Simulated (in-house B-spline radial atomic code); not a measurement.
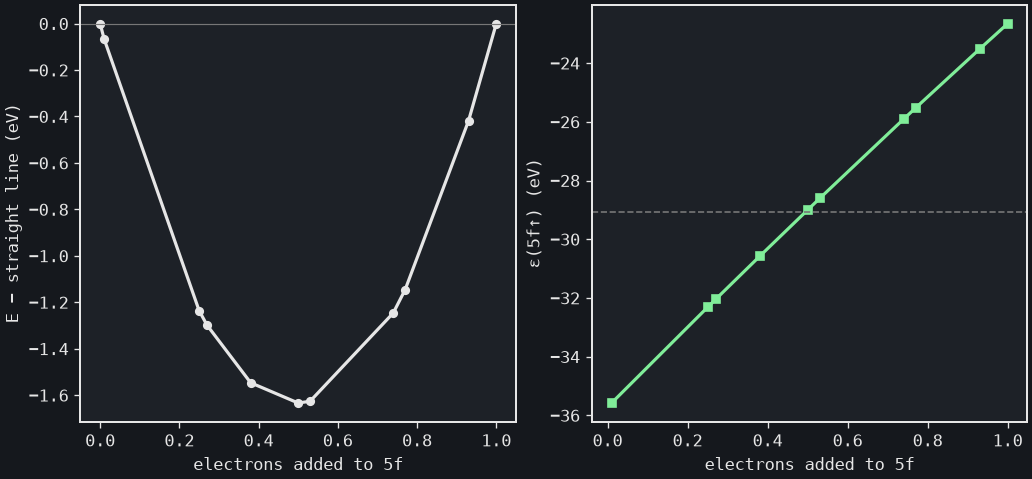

Theory: scalar-relativistic (spin-free one-electron X2C) BLYP, spin-polarised, spherical fractional occupations, Fermi nucleus, basis-set limit (computed with an in-house B-spline radial code). The occupation of the 5f shell is varied from Th⁴⁺ ([Rn]) to Th³⁺ ([Rn] 5f1 (high spin)), with spherical fractional occupations. The plot shows the total energy less the straight line between the end points, and the eigenvalue of 5f↑ (the dashed line is minus the energy to take the whole electron out).

Describe the curve.

The curve is convex (below the straight line), with the largest deviation among the points computed, −1.63 eV, at 0.5. The end points differ by 29.1 eV, the energy to take the electron out. The eigenvalue, which is the slope of the energy (Janak's theorem), moves from −35.6 eV at 0.01 to −22.7 eV at 1; for a straight line it would stay constant, and a parabola would sag by an eighth of this change, scaled to a whole electron, 1.63 eV. Convexity is the mark of the delocalisation error, which puts fractional charges too low; for p, d and f shells the spherical spreading of the fraction adds to it.

Cost: 11 timed runs behind this needed 0.18 to 0.33 s of wall time each (median 0.21 s), on one thread (processor not recorded).
